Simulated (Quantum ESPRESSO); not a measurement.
# Spectral function of monolayer GaS

A single sheet of GaS, cut from the crystal (space group P6₃/mmc), with relaxed atoms (a = 3.585 Å in the plane). On the left, the states along lines of the zone; on the right, cuts at fixed wave vector, each scaled to its own maximum. Taken from a PBEsol calculation by Quantum ESPRESSO (a plane-wave cutoff of 544 eV and 12 × 12 × 1 k-points). Zero is the highest filled state on the path.

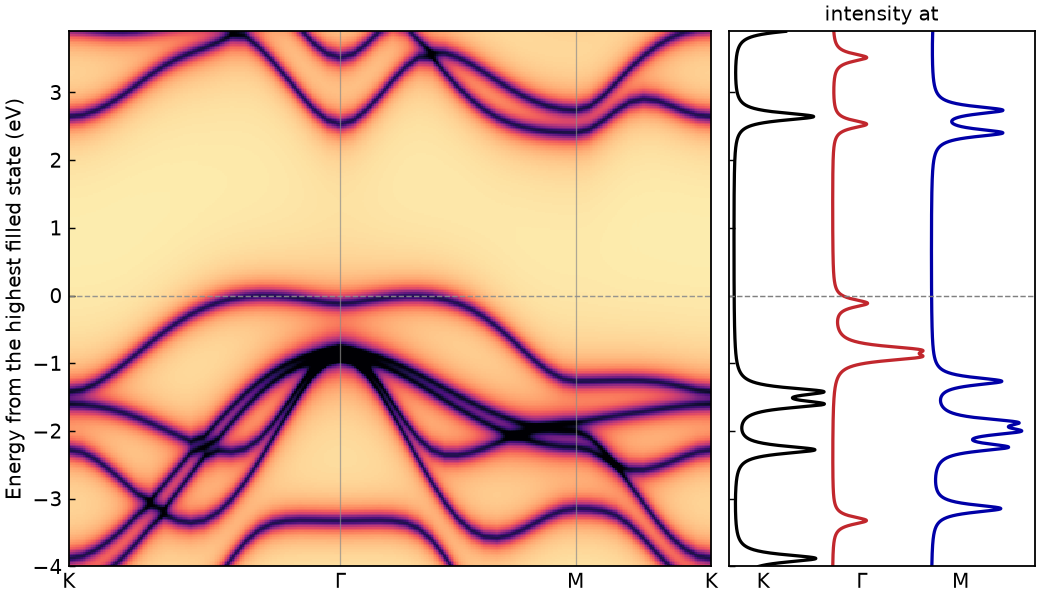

The highest filled state on the path lies between Γ and K, about 30 % of the way from Γ, the lowest empty one at M: an indirect gap of 2.40 eV, with 2.65 eV for the smallest vertical step, at Γ. Read downwards, the filled peaks at Γ begin at −0.11, −0.81 and −0.90 eV.

For this picture levels are drawn 140 meV wide (full width at half height), and joined by number between the computed points, so a crossing can look like a narrow gap; dark means much weight. No photoemission matrix elements are included. Photoemission itself sees only the part below zero. Gaps from this functional are too small as a rule. Spin–orbit coupling is left out.

Wall times in the study that this comes from, which may hold more runs than are used here (Quantum ESPRESSO's pw.x, PBEsol, GaS, 4 atoms, cutoff 544.2 eV), all on 4 MPI ranks of Intel Xeon 6975P-C (Granite Rapids), shared host:

| run | k-mesh | wall time |
| --- | --- | --- |
| SCF | 12×12×1 | 30 s |
| bands at fixed density | – | 27 s |

Each time is that of one step. Some steps read the files of earlier runs, which need not all be listed here.

[This study's Quantum ESPRESSO runs used version 7.5.]
